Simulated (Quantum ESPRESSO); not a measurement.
**Collinear magnetic orders of FeO (Wuestite) with Quantum ESPRESSO**

A self-consistent run ends on one state, which hangs on the start. Several orders of FeO (Wuestite) are started in Quantum ESPRESSO and their energies compared.

Program: Quantum ESPRESSO 7.5. Level of theory: PBEsol with U = 2.7 eV on Fe d (ortho-atomic projectors); plane waves with GBRV 1.5 PBEsol potentials, no spin-orbit coupling. Results are calculated unless marked as measured.

The database entry behind the starting cell differs from later determinations by our own check (inexact against later determinations), so it need not match the best structure at ambient conditions.

**1. Starting point**

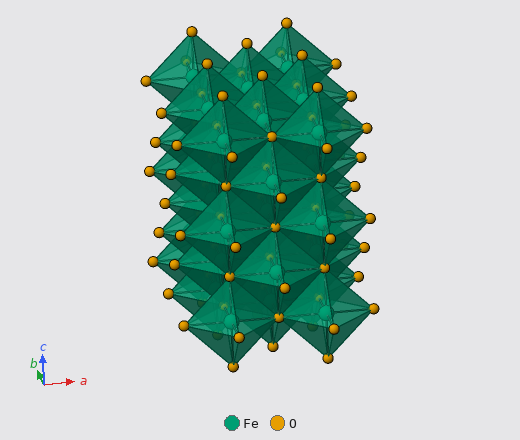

The starting structure, seen slightly off an axis (iron teal, oxygen orange). 1×2×2 cells are drawn. This picture shows the conventional cell, with its axes. Some periodic images of atoms are drawn too.

The cell comes from the Crystallography Open Database.

**2. Run 1 (ferro +)**

The signs are those of the starting moments on the seeded atoms, the atoms that are given a moment.

Contents of pw.in:

```
&CONTROL
  calculation = 'scf'
  prefix = 'pwscf'
  outdir = './tmp'
  pseudo_dir = './pseudo'
  disk_io = 'nowf'
/
&SYSTEM
  ibrav = 0
  celldm(1) = 8
  nat = 2
  ntyp = 2
  ecutwfc = 40
  ecutrho = 280
  nbnd = 20
  occupations = 'smearing'
  smearing = 'fd'
  degauss = 0.00734986
  nspin = 2
  starting_magnetization(1) = 0.25
  starting_magnetization(2) = 0
/
&ELECTRONS
  conv_thr = 4d-09
  electron_maxstep = 150
  mixing_beta = 0.3
/
ATOMIC_SPECIES
Fe     55.8450 fe_pbesol_v1.5.uspp.F.UPF
O      15.9990 o_pbesol_v1.2.uspp.F.UPF
CELL_PARAMETERS alat
   0.0000000000000    0.5091394611273    0.5091394611273
   0.5091394611273    0.0000000000000    0.5091394611273
   0.5091394611273    0.5091394611273    0.0000000000000
ATOMIC_POSITIONS crystal
Fe      0.0000000000    0.0000000000    0.0000000000
O       0.5000000000    0.5000000000    0.5000000000
K_POINTS automatic
8 8 8 0 0 0
HUBBARD {ortho-atomic}
U Fe-3d 2.7000
```

Started as:

```
$ OMP_NUM_THREADS=1 mpirun -n 2 pw.x -nk 2 -in pw.in > pw.out
```

What it wrote:

```text
Program PWSCF v.7.5 starts

     Message from routine setup:
     using ibrav=0 with symmetry is DISCOURAGED, use correct ibrav instead

     K-points division:     npool     =       2
     Subspace diagonalization in iterative solution of the eigenvalue problem:

     G-vector sticks info
     --------------------
     sticks:   dense  smooth     PW     G-vecs:    dense   smooth      PW
     Sum         649     367    121                10777     4645     893

     Using Slab Decomposition

     bravais-lattice index     =            0
     lattice parameter (alat)  =       8.0000  a.u.
     unit-cell volume          =     135.1482 (a.u.)^3
     number of atoms/cell      =            2
     number of atomic types    =            2
     number of electrons       =        22.00
     number of Kohn-Sham states=           20
     kinetic-energy cutoff     =      40.0000  Ry
     charge density cutoff     =     280.0000  Ry
     scf convergence threshold =      4.0E-09
     mixing beta               =       0.3000
     number of iterations used =            8  plain     mixing
     Exchange-correlation= SLA  PW   PSX  PSC
                           (   1   4  10   8   0   0   0)
     Hubbard projectors: ortho-atomic
     Hubbard parameters of DFT+U (Dudarev formulation) in eV:
     U(Fe-3d) =  2.7000

     Internal variables: lda_plus_u =T, lda_plus_u_kind = 0

     Internal variables: orbital_resolved =F, hub_pot_fix =F, apply_U = F

     celldm(1)=   8.000000  celldm(2)=   0.000000  celldm(3)=   0.000000
     celldm(4)=   0.000000  celldm(5)=   0.000000  celldm(6)=   0.000000

     crystal axes: (cart. coord. in units of alat)
               a(1) = (   0.000000   0.509139   0.509139 )
               a(2) = (   0.509139   0.000000   0.509139 )
               a(3) = (   0.509139   0.509139   0.000000 )

     reciprocal axes: (cart. coord. in units 2 pi/alat)
               b(1) = ( -0.982049  0.982049  0.982049 )
               b(2) = (  0.982049 -0.982049  0.982049 )
               b(3) = (  0.982049  0.982049 -0.982049 )

     PseudoPot. # 1 for Fe read from file:
     fe_pbesol_v1.5.uspp.F.UPF
     Pseudo is Ultrasoft + core correction, Zval = 16.0
     Generated by new atomic code, or converted to UPF format
     Using radial grid of  861 points,  6 beta functions with:
                l(1) =   0
                l(2) =   0
                l(3) =   1
                l(4) =   1
                l(5) =   2
                l(6) =   2
     Q(r) pseudized with  8 coefficients,  rinner =    1.000   1.000   1.000
                                                       1.000   1.000

     PseudoPot. # 2 for O  read from file:
     o_pbesol_v1.2.uspp.F.UPF
     Pseudo is Ultrasoft + core correction, Zval =  6.0
     Generated by new atomic code, or converted to UPF format
     Using radial grid of  737 points,  5 beta functions with:
                l(1) =   0
                l(2) =   0
                l(3) =   1
                l(4) =   1
                l(5) =   2
     Q(r) pseudized with  8 coefficients,  rinner =    0.900   0.900   0.900
                                                       0.900   0.900

     atomic species   valence    mass     pseudopotential
     Fe               16.00    55.84500     Fe( 1.00)
     O                 6.00    15.99900     O ( 1.00)

     Starting magnetic structure
     atomic species   magnetization
     Fe              0.250
     O               0.000

     48 Sym. Ops., with inversion, found

   Cartesian axes

     site n.     atom                  positions (alat units)
         1        Fe     tau(   1) = (   0.0000000   0.0000000   0.0000000  )
         2        O      tau(   2) = (   0.5091395   0.5091395   0.5091395  )

     number of k points=    29  Fermi-Dirac smearing, width (Ry)=  0.0073
                       cart. coord. in units 2pi/alat
        k(    1) = (   0.0000000   0.0000000   0.0000000), wk =   0.0019531
        k(    2) = (   0.1227561   0.1227561  -0.1227561), wk =   0.0156250
        k(    3) = (   0.2455123   0.2455123  -0.2455123), wk =   0.0156250
        k(    4) = (   0.3682684   0.3682684  -0.3682684), wk =   0.0156250
        k(    5) = (  -0.4910246  -0.4910246   0.4910246), wk =   0.0078125
        [... 24 further k-points ...]

     Dense  grid:    10777 G-vectors     FFT dimensions: (  32,  32,  32)

     Smooth grid:     4645 G-vectors     FFT dimensions: (  24,  24,  24)

     Check: negative core charge=   -0.000047
     Generating pointlists ...
     new r_m :   0.2100 (alat units)  1.6802 (a.u.) for type    1
     new r_m :   0.2100 (alat units)  1.6802 (a.u.) for type    2

     Initial potential from superposition of free atoms

     starting charge      21.0000, renormalised to      22.0000

     STARTING HUBBARD OCCUPATIONS:

     =================== HUBBARD OCCUPATIONS ===================
     ------------------------ ATOM    1 ------------------------
     Tr[ns(  1)] (up, down, total) =   5.00000  0.00000  5.00000
     Atomic magnetic moment for atom   1 =   5.00000
     [... lines left out ...]
     Number of occupied Hubbard levels =    5.0000

     Atomic wfc used for Hubbard projectors are orthogonalized

     Starting wfcs are   17 randomized atomic wfcs +    3 random wfcs

     Self-consistent Calculation

     iteration #  1     ecut=    40.00 Ry     beta= 0.30
     Davidson diagonalization with overlap
     ethr =  1.00E-02,  avg # of iterations =  5.2

     =================== HUBBARD OCCUPATIONS ===================
     ------------------------ ATOM    1 ------------------------
     Tr[ns(  1)] (up, down, total) =   4.84201  0.76828  5.61029
     Atomic magnetic moment for atom   1 =   4.07372
     [... lines left out ...]
     Number of occupied Hubbard levels =    5.6103

     total energy              =    -282.11450112 Ry
     estimated scf accuracy    <       0.73763245 Ry

     total magnetization       =     4.23 Bohr mag/cell
     absolute magnetization    =     4.24 Bohr mag/cell

     iteration #  2     ecut=    40.00 Ry     beta= 0.30
     Davidson diagonalization with overlap
     ethr =  3.35E-03,  avg # of iterations =  2.0

     total energy              =    -282.29540989 Ry
     estimated scf accuracy    <       0.09617260 Ry

     total magnetization       =     4.00 Bohr mag/cell
     absolute magnetization    =     4.00 Bohr mag/cell

     iteration #  3     ecut=    40.00 Ry     beta= 0.30
     Davidson diagonalization with overlap
     ethr =  4.37E-04,  avg # of iterations =  1.7

     total energy              =    -282.31158390 Ry
     estimated scf accuracy    <       0.01108256 Ry

     total magnetization       =     4.01 Bohr mag/cell
     absolute magnetization    =     4.01 Bohr mag/cell

     [... further iterations left out ...]

     iteration #  8     ecut=    40.00 Ry     beta= 0.30
     Davidson diagonalization with overlap
     ethr =  9.42E-09,  avg # of iterations =  1.5

     total energy              =    -282.31517307 Ry
     estimated scf accuracy    <       0.00000029 Ry

     total magnetization       =     4.00 Bohr mag/cell
     absolute magnetization    =     4.03 Bohr mag/cell

     iteration #  9     ecut=    40.00 Ry     beta= 0.30
     Davidson diagonalization with overlap
     ethr =  1.31E-09,  avg # of iterations =  1.9

     total energy              =    -282.31517327 Ry
     estimated scf accuracy    <       0.00000007 Ry

     total magnetization       =     4.00 Bohr mag/cell
     absolute magnetization    =     4.03 Bohr mag/cell

     iteration # 10     ecut=    40.00 Ry     beta= 0.30
     Davidson diagonalization with overlap
     ethr =  3.03E-10,  avg # of iterations =  2.0

     total energy              =    -282.31517335 Ry
     estimated scf accuracy    <       0.00000001 Ry

     total magnetization       =     4.00 Bohr mag/cell
     absolute magnetization    =     4.03 Bohr mag/cell

     iteration # 11     ecut=    40.00 Ry     beta= 0.30
     Davidson diagonalization with overlap
     ethr =  4.96E-11,  avg # of iterations =  1.5

     Magnetic moment per site  (integrated on atomic sphere of radius R)
     atom   1 (R=0.210)  charge= 13.5166  magn=  3.5355
     atom   2 (R=0.210)  charge=  5.8301  magn=  0.2638

     End of self-consistent calculation

     =================== HUBBARD OCCUPATIONS ===================
     ------------------------ ATOM    1 ------------------------
     Tr[ns(  1)] (up, down, total) =   4.94543  1.21181  6.15723
     Atomic magnetic moment for atom   1 =   3.73362
     [... lines left out ...]
     Number of occupied Hubbard levels =    6.1572

     [... lines left out ...]
     the Fermi energy is    14.7438 ev

!    total energy              =    -282.31517341 Ry
     estimated scf accuracy    <          7.1E-11 Ry
     smearing contrib. (-TS)   =      -0.00322945 Ry
     internal energy E=F+TS    =    -282.31194396 Ry

     The total energy is F=E-TS. E is the sum of the following terms:
     one-electron contribution =    -136.43682753 Ry
     hartree contribution      =      80.29368058 Ry
     xc contribution           =     -36.23183315 Ry
     ewald contribution        =    -190.02755602 Ry
     Hubbard energy            =       0.09059216 Ry

     total magnetization       =     4.00 Bohr mag/cell
     absolute magnetization    =     4.03 Bohr mag/cell

     convergence has been achieved in  11 iterations

=------------------------------------------------------------------------------=
   JOB DONE.
=------------------------------------------------------------------------------=
```

Wall time 6 s (2 MPI ranks of Arm Neoverse V2, shared host); peak memory 0.15 GiB.

Spin moment in the atom's sphere by atom:

```
atom  spin moment in the atom's sphere (μB)
 Fe1                                   3.54
  O2                                   0.26
```

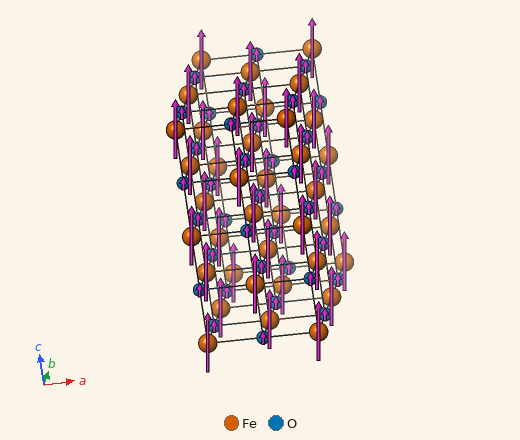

Spin moment in the atom's sphere as arrows, the longest 3.54 μB. Up and down stand for the sign. Arrows give size and sign along the axis of quantisation, drawn up and down the page. Each arrow also spans its atom, so small moments look longer than they are. 1×2×2 conventional cells are drawn. Some periodic images of atoms are drawn too.

Read from the output:

* smearing term TS: 0.04394 eV
* magnetization: 4.004 μB
* absolute magnetization: 4.031 μB
* final state: ferromagnetic

(Continued in part 2 of 3.)

[Logs and program files are shortened in this print: banners, set-up blocks, solver, clock and traceback lines can be left out without a mark of their own.]

[Logs are printed without paths, hosts, clocks, repeated set-up lines and the standing remarks that a program may print on its own settings, such as how far it seeks lower states.]

[Hosts, paths, dates, database ids (printed as entryN), source tags and the programs' standing remarks are cut or masked in the printed files.]

[Where a cell is said to come from a database of computed structures, the database is the Materials Project.]
